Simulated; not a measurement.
# Band structures of MoS₂, MoSe₂ and MoTe₂

MoS₂, MoSe₂ and MoTe₂ in single layers of one structure, each computed with r²SCAN and spin–orbit coupling. They differ in one element alone, S, Se and Te, which stand in one column of the periodic table. Each panel has its zero at its own valence-band top.

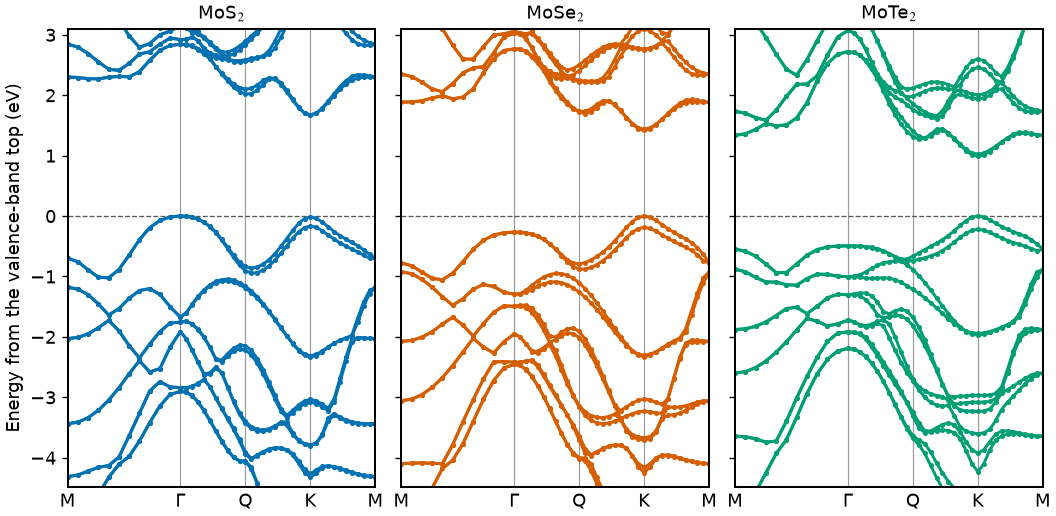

```
compound  a (Å)  gap on the path (eV)      kind  valence top  conduction bottom
    MoS₂   3.18                  1.67  indirect            Γ                  K
   MoSe₂   3.32                  1.42    direct            K                  K
   MoTe₂   3.56                  0.99    direct            K                  K
```

From MoS₂ to MoTe₂ the gap falls at each step, from 1.67 to 0.99 eV. MoS₂ is indirect, MoSe₂ is direct and MoTe₂ is direct. Spin–orbit coupling is included.

Run times and hardware (SCF, fields at the nuclei and bands, r2SCAN, spin-orbit, 3 atoms, k-mesh 12×12×1, cutoff 500 eV), all on 4 threads of Arm Neoverse V2, shared host:

| formula | wall time |
| --- | --- |
| MoS2 | 42 s |
| MoSe2 | 70 s |
| Te2Mo | 1.7 min |
